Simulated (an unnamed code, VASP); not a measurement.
# Cross-check of HfS2 between VASP and the unnamed code

One calculation is typed for both programs; each brings its own data sets and cutoff. How far apart do they land?

Calculated with the unnamed code; plane waves, with VASP 6.6.1 beside it; single point at HSE06.

### Step 1. Set-up

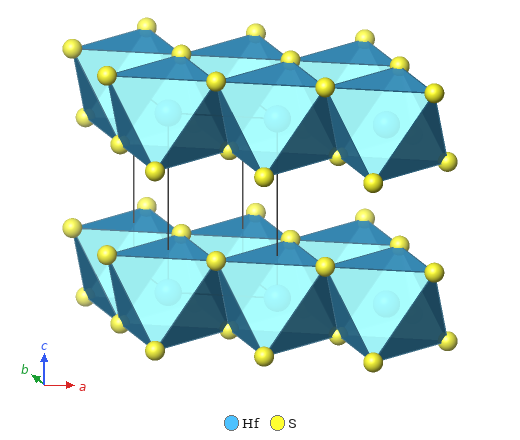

The starting structure, seen slightly off an axis (hafnium blue, sulfur yellow). 2×1×1 cells are drawn. Some periodic images of atoms are drawn too.

As a file:

```cif
data_structure
_symmetry_space_group_name_H-M 'P-3m1'
_symmetry_Int_Tables_number 164
_cell_length_a 3.5654
_cell_length_b 3.5654
_cell_length_c 5.9319
_cell_angle_alpha 90.000
_cell_angle_beta 90.000
_cell_angle_gamma 120.000
_cell_volume 65.30
loop_
_atom_site_label
_atom_site_type_symbol
_atom_site_symmetry_multiplicity
_atom_site_Wyckoff_symbol
_atom_site_fract_x
_atom_site_fract_y
_atom_site_fract_z
_atom_site_occupancy
Hf1 Hf 1 a 0.00000 0.00000 0.00000 1
S1 S 2 d 0.33333 0.66667 0.23605 1
```

### Step 2. The unnamed code: single point, HSE06

The unnamed code runs on its default PAW (the set named soft_2) files.

A single point gives forces, pressure and levels at one fixed geometry, so differences don't come from the geometry; what else differs is listed under the comparison.

Input file input.yaml:

```yaml
crystal:
  lattice:
    - [3.5653644711, 0.0, 0.0]
    - [-1.7826822356, 3.0876962057, 0.0]
    - [0.0, 0.0, 5.9319448761]
  atoms:
    - { symbol: Hf, position: [0.0, 0.0, 0.0] }
    - { symbol: S, position: [0.3333333333, 0.6666666667, 0.23604795] }
    - { symbol: S, position: [0.6666666667, 0.3333333333, 0.76395205] }
hamiltonian:
  xc: { exchange: pbe, correlation: pbe, exx: { coeff: 0.25, omega: 0.2 } }
  pseudopotentials: { kind: paw }
kpoints:
  mp_grid: { grid: [4, 4, 3] }
scf:
  occupations: { method: gaussian, width: 0.05 }
  n_extra_bands: 4
output:
  forces: true
  stress: true
  eigenvalues: true
  write_density: true
  write_potential: true
  elf: true
  volumetric_format: npy
```

Started as:

```sh
$ dft run input.yaml --threads 4 --pin off --max-ram 9216MiB --backend cpu --events-out ev --progress --plain --runs-dir out
```

Numbers of over 12 decimals in the logs are rounded to 6 here.

The log of the run:

```text
Warning: output.stress: scf.convergence.dr2_threshold = 1e-7 eV (the SCF's general default) is looser than the 3e-10 eV advised for a printed stress (1e-10 eV for each atom of the cell: 3). What an SCF threshold leaves in a stress goes as its square root, and in the free energy as the threshold itself, and one threshold admits the most on a small cell: [figures from the program's tests cut] Set scf.convergence.dr2_threshold to 3e-10 eV or tighter. The threshold is an SCF's pass mark: one that does not reach it within its budget of iterations ends unconverged, or closes short of it on a stop that the run arms, and scf.convergence.dr2_threshold's page says what that costs each kind of run
Warning: output.stress: scf.exx.energy_threshold = 1e-6 eV is looser than the 3e-8 eV advised for a stress under a hybrid functional (1e-8 eV for each atom of the cell: 3). Every SCF of the exchange loop can meet its threshold on dr2 while the loop round them stops early: no threshold on dr2 bounds what that leaves in the stress. Set scf.exx.energy_threshold to 3e-8 eV or tighter. The threshold is the loop's pass mark: a loop that does not reach it within its budget of cycles ends unconverged, and scf.exx.energy_threshold's page has the law
scf.n_extra_bands = 4 over 19 filled bands (N_el = 38.0): the run solves 23 bands
Engine: dft, aarch64-unknown-linux-gnu
Pseudopotentials: kind: paw
Pseudopotential: Hf, paw, valence charge 26, recommended cutoff 420 eV (normal), Hf.paw
Pseudopotential: S, paw, valence charge 6, recommended cutoff 420 eV (normal), S.paw
Functional definition: unnamed
  parameter a_1 = 0.25
  parameter omega_1 = 0.2/angstrom
  exchange = pbe_x + (-a_1)*pbe_x_sr(omega_1) + a_1*exact_x_sr(omega_1)
  correlation = pbe_c
Crystal: 3 atoms, lattice volume = 65.303 Å³
Basis set: ecut = 420 eV, 1285 PW (Γ), exchange–correlation on 48×48×80 points (8 copies of the dense FFT grid, shifted against one another)
Bands: 23, of which v1, the nominal top of the filled ones, is band 19 counted from 1 (18 counted from 0)
Symmetry: 12 space group operations
Space group: P-3m1 (ITA 164), of the structure as read, at distance tolerance 4.0e-5 Å
k-points: 9 of 48
Non-local potential: Hf, projectors of the file, l = 0: 3, l = 1: 2, l = 2: 2, l = 3: 3
Non-local potential: S, projectors of the file, l = 0: 2, l = 1: 2, l = 2: 2
PAW form: soft (Blöchl's): semilocal exchange-correlation on the pseudo side does not see the compensation charge
PAW frozen core: Hf, regenerated for the run's functional, and the local potential with it (the file was generated under x = pbe(κ = 0.804, μ = 0.219515), c = pbe(β = 0.066725))
PAW frozen core: S, regenerated for the run's functional, and the local potential with it (the file was generated under x = pbe(κ = 0.804, μ = 0.219515), c = pbe(β = 0.066725))
PAW one-centre angular grid: Hf, 590 points (default); XC on 64 Gauss nodes
PAW one-centre angular grid: S, 110 points (default); XC on 64 Gauss nodes
Initial density: superposition of atomic densities (neutral atoms: chi_scale 0, normalization atom), corrected by the library's trained network
Initial wavefunctions: pseudopotential atomic-orbital guess
Functional: x = pbe(κ = 0.804, μ = 0.219515), c = pbe(β = 0.066725), warm-up for x = pbe(κ = 0.804, μ = 0.219515) + 0.25 (exact − pbe) at short range (hse, ω = 0.2 Å⁻¹), c = pbe(β = 0.066725)
SCF iter   1: F=—  HF=-17529.965600 eV  |F-HF|=—  |Δ(HF+E_count)|=         —  Δρ=1.87e-3  dr2=2.00e-3  ethr=1.77e-3  ⟨swp⟩=7.0  Hψ=857  notcnv=0
preconditioner: auto → none  [insulator: Δε(μ)=1.160 eV  Ē_g=11.859 eV  σ=0.050 eV  W_gap=1.00  n_scr=22 (ndim 8)  ℏωp=25.2 eV  f_vac=0.094  D(μ)=0.00/eV (n_scr^D=0)]
SCF iter   2: F=—  HF=-17529.964970 eV  |F-HF|=—  |Δ(HF+E_count)|=   6.30e-4  Δρ=9.17e-4  dr2=5.82e-4  ethr=5.26e-6  ⟨swp⟩=4.3  Hψ=682  notcnv=0  defer=2
SCF iter   3: F=—  HF=-17529.965080 eV  |F-HF|=—  |Δ(HF+E_count)|=   1.10e-4  Δρ=4.80e-4  dr2=2.57e-4  ethr=1.53e-6  ⟨swp⟩=4.1  Hψ=448  notcnv=0  defer=1
iter 4 solved again at ethr=5.96e-8 eV; its pass at ethr=6.76e-7 eV (dr2=2.27e-5 eV) is discarded
SCF iter   4: F=-17529.965175 eV  HF=-17529.965150 eV  |F-HF|=2.51e-5  |Δ(HF+E_count)|=   7.04e-5  Δρ=2.43e-4  dr2=2.35e-5  ethr=5.96e-8  ⟨swp⟩=2.6  Hψ=823  notcnv=0
SCF 1 stopped early in 4 iterations: F = -17529.965175 eV  dr2 = 2.35e-5
  greatest PAW one-centre occupation: 0.998 electrons in one spin orbital (limit 2), on the Hf atom at site 0 (counted from 0), in its partial waves of l = 0
Initial density: handed on by an earlier stage of this run
Initial wavefunctions: those handed on with the density
Functional: x = pbe(κ = 0.804, μ = 0.219515) + 0.25 (exact − pbe) at short range (hse, ω = 0.2 Å⁻¹), c = pbe(β = 0.066725)
Exchange kernel: α = 0.2500, screened, ω = 0.2000 Å⁻¹, Wigner–Seitz truncation, v(0) = 1096.5664 eV·Å³, q-mesh 4×4×3, nearest image of the exchange supercell L = 14.26 Å, pair-density grid 18×18×27, without the augmentation charges, whose exchange is taken in its separable form by FFT convolution over the k-point mesh (sized by the pseudopotential files, 24×24×40 at the most), smooth part of the exact exchange by density-matrix convolution
Frozen-core exchange: fock
[...]
SCF iter   5: F=—  HF=-17531.704523 eV  |F-HF|=—  |Δ(HF+E_count)|=   7.71e-4  Δρ=4.94e-4  dr2=1.41e-4  ethr=6.19e-7  ⟨swp⟩=4.0  Hψ=532  notcnv=0
SCF iter   6: F=—  HF=-17531.704340 eV  |F-HF|=—  |Δ(HF+E_count)|=   1.83e-4  Δρ=1.62e-4  dr2=3.24e-5  ethr=2.16e-7  ⟨swp⟩=4.0  Hψ=541  notcnv=0
SCF iter   7: F=—  HF=-17531.704561 eV  |F-HF|=—  |Δ(HF+E_count)|=   2.21e-4  Δρ=1.32e-4  dr2=1.89e-5  ethr=2.62e-8  ⟨swp⟩=4.9  Hψ=658  notcnv=0
SCF iter   8: F=-17531.704552 eV  HF=-17531.704552 eV  |F-HF|=3.18e-7  |Δ(HF+E_count)|=   8.39e-6  Δρ=1.97e-5  dr2=7.37e-7  ethr=2.62e-8  ⟨swp⟩=3.6  Hψ=517  notcnv=0
SCF 2 stopped early in 8 iterations: F = -17531.704552 eV  dr2 = 7.37e-7
  Residual-converged pass: ⟨swp⟩=4.0  Hψ=580  notcnv=0  max |occ|·‖R‖ = 6.5e-6 eV (tolerance 6.7e-6 eV)  dr2=7.38e-7  dr2_onsite=5.96e-8  max |Δocc| = 3.2e-183
  greatest PAW one-centre occupation: 1.002 electrons in one spin orbital (limit 2), on the Hf atom at site 0 (counted from 0), in its partial waves of l = 0
hybrid outer 1: dexx = +1.636e-2 eV, tail = 1.15e-3 eV
Exchange kernel: α = 0.2500, screened, ω = 0.2000 Å⁻¹, Wigner–Seitz truncation, v(0) = 1096.5664 eV·Å³, q-mesh 4×4×3, nearest image of the exchange supercell L = 14.26 Å, pair-density grid 18×18×27, without the augmentation charges, whose exchange is taken in its separable form by FFT convolution over the k-point mesh (sized by the pseudopotential files, 24×24×40 at the most), smooth part of the exact exchange by density-matrix convolution
Frozen-core exchange: fock
SCF iter   1: F=—  HF=-17531.704325 eV  |F-HF|=—  |Δ(HF+E_count)|=         —  Δρ=8.50e-5  dr2=6.12e-6  ethr=1.51e-5  ⟨swp⟩=2.2  Hψ=417  notcnv=0
preconditioner: auto → none  [insulator: Δε(μ)=2.015 eV  Ē_g=14.658 eV  σ=0.050 eV  W_gap=1.00  n_scr=22 (ndim 8)  ℏωp=25.2 eV  f_vac=0.094  D(μ)=0.00/eV (n_scr^D=0)]
SCF iter   2: F=—  HF=-17531.704325 eV  |F-HF|=—  |Δ(HF+E_count)|=   1.17e-7  Δρ=3.11e-5  dr2=5.88e-7  ethr=1.54e-8  ⟨swp⟩=3.9  Hψ=522  notcnv=0
SCF iter   3: F=—  HF=-17531.704326 eV  |F-HF|=—  |Δ(HF+E_count)|=   1.62e-6  Δρ=7.91e-6  dr2=5.63e-8  ethr=1.09e-9  ⟨swp⟩=4.1  Hψ=611  notcnv=0
SCF iter   4: F=—  HF=-17531.704326 eV  |F-HF|=—  |Δ(HF+E_count)|=   1.96e-8  Δρ=8.33e-7  dr2=3.25e-9  ethr=1.28e-10  ⟨swp⟩=3.2  Hψ=494  notcnv=0
SCF iter   5: F=-17531.704326 eV  HF=-17531.704326 eV  |F-HF|=1.76e-9  |Δ(HF+E_count)|=   3.03e-8  Δρ=1.34e-6  dr2=2.22e-9  ethr=1.10e-12 (applied; sched 1.00e-12)  ⟨swp⟩=5.0  Hψ=766  notcnv=0
SCF 3 converged in 5 iterations: F = -17531.704326 eV  dr2 = 2.22e-9
  Residual-converged pass: ⟨swp⟩=2.2  Hψ=375  notcnv=0  max |occ|·‖R‖ = 5.0e-7 eV (tolerance 5.4e-7 eV)  dr2=2.22e-9  dr2_onsite=1.17e-10  max |Δocc| = 7.6e-185
hybrid outer 2: dexx = +1.857e-6 eV, tail = 8.38e-8 eV, Δε = 7.25e-3 eV (about 2.49e-4 eV left of the loop's levels), ΔF = 1.50e-2 eV/Å (tail 2.40e-3)
Exchange kernel: α = 0.2500, screened, ω = 0.2000 Å⁻¹, Wigner–Seitz truncation, v(0) = 1096.5664 eV·Å³, q-mesh 4×4×3, nearest image of the exchange supercell L = 14.26 Å, pair-density grid 18×18×27, without the augmentation charges, whose exchange is taken in its separable form by FFT convolution over the k-point mesh (sized by the pseudopotential files, 24×24×40 at the most), smooth part of the exact exchange by density-matrix convolution
Frozen-core exchange: fock
SCF iter   1: F=—  HF=-17531.704326 eV  |F-HF|=—  |Δ(HF+E_count)|=         —  Δρ=3.58e-6  dr2=1.25e-8  ethr=1.10e-9  ⟨swp⟩=6.8  Hψ=530  notcnv=0
preconditioner: auto → none  [insulator: Δε(μ)=2.016 eV  Ē_g=14.658 eV  σ=0.050 eV  W_gap=1.00  n_scr=22 (ndim 8)  ℏωp=25.2 eV  f_vac=0.094  D(μ)=0.00/eV (n_scr^D=0)]
SCF iter   2: F=-17531.704326 eV  HF=-17531.704326 eV  |F-HF|=1.05e-9  |Δ(HF+E_count)|=   2.29e-9  Δρ=8.81e-7  dr2=1.48e-9  ethr=2.95e-11  ⟨swp⟩=3.0  Hψ=468  notcnv=0
SCF 4 converged in 2 iterations: F = -17531.704326 eV  dr2 = 1.48e-9
  Residual-converged pass: ⟨swp⟩=3.4  Hψ=572  notcnv=0  max |occ|·‖R‖ = 8.2e-7 eV (tolerance 8.4e-7 eV)  dr2=1.45e-9  dr2_onsite=1.12e-10  max |Δocc| = 9.1e-187
hybrid outer 3: dexx = +1.618e-9 eV, tail = 3.44e-9 eV, Δε = 1.24e-4 eV (about 3.66e-5 eV left of the loop's levels), ΔF = 1.27e-4 eV/Å (tail 5.77e-4)
hybrid SCF converged: 3 outer / 15 inner (+4 warm-up), last move |dexx| = 1.62e-9 eV, tail = 3.44e-9 eV
Stability not checked: this state was not tested for a lower state beside it, because the functional holds exact exchange (a hybrid, or Hartree-Fock), whose exchange loop this test does not read (fock_operator; see scf.lower_state_search)
Free energy (F): -17531.704326 eV
Frozen-core exchange: fock
Harris-Foulkes:  -17531.704326 eV  (|F-HF|=1.05e-9)
Internal energy: -17531.704326 eV  (E = F + TS)
E sigma→0 (E₀):  -17531.704326 eV
Fermi energy:    9.770295 eV
--- Per-component energies (eV) ---
  E_band       = -286.274841
  E_kinetic    = 635.145047
  E_local      = -8335.447235  (includes V_loc(G=0)·N_el)
  E_nonlocal   = -1201.498604
  E_hartree    = 3855.888982
  E_xc         = -393.039926
  E_vxc        = -351.201727  (∫ρ·V_xc dr)
  E_exx        = -138.763939  (= α·E_x^exact, valence–valence)
  E_paw        = -8079.537829  (= ΣΔE_a)
  E_vpaw       = 1532.476052  (= ΣTr[D̂ρ^β])
  E_aug_tail   = 0.000002  (compensation charges beyond the density's cutoff)
  E_ewald      = -3875.416770
  E_core_change = 0.965945  (= ΣΔE_core)
  E_smearing   = -0.000000  (= −TS)
  E_closure    = 0.000002  (closes the sum)
  Σ components = -17531.704326   (vs F -17531.704326, Δ=-3.64e-12)
--- Forces (eV/Å), atoms counted from 1 ---
  atom   1  Hf     0.00000000     0.00000000     0.00000000
  atom   2  S      0.00000000    -0.00000000     0.89204174
  atom   3  S     -0.00000000     0.00000000    -0.89204174
  max |Σ_I F_I| component: 1.11e-16 eV/Å
--- Stress (GPa, compression-positive) ---
        8.960510       0.000000      -0.000000
        0.000000       8.960510       0.000000
        0.000000       0.000000       7.400685
  P = ⅓ Tr σ = 8.4406 GPa (84.406 kbar)
--- Band table (eV; the first three rows and the last of 9) ---
  k-point 0: bands = [... 15 lower, 5.4712, 8.6994, 8.7631, 8.7631, 11.7380, 11.7380, 12.5829, 15.7062]
  k-point 1: bands = [... 15 lower, 5.4943, 7.3826, 8.6827, 8.6827, 11.7085, 11.7085, 12.9241, 15.9123]
  k-point 2: bands = [... 15 lower, 5.7740, 5.8075, 7.6452, 8.3563, 11.3620, 13.2305, 13.5237, 15.5518]
  k-point 8: bands = [... 15 lower, 5.5626, 6.1663, 6.4469, 7.3296, 12.3787, 12.8449, 14.1825, 15.4868]
```

Elapsed: 9.6 s, on 4 threads of Arm Neoverse V1, shared host; peak memory 0.76 GiB; 31 s of CPU time.

The run ends at a pressure of 8.44 GPa, with forces up to 0.89 eV/Å.

(Part 1 of 2 ends here.)

[Lines on the potential files, build, host, timing and source positions are cut from VASP's logs without a mark.]

[Logs are printed without paths, hosts, clocks, repeated set-up lines and the standing remarks that a program may print on its own settings, such as how far it seeks lower states.]

[Hosts, paths, dates, database ids (printed as entryN), source tags and the programs' standing remarks are cut or masked in the printed files.]
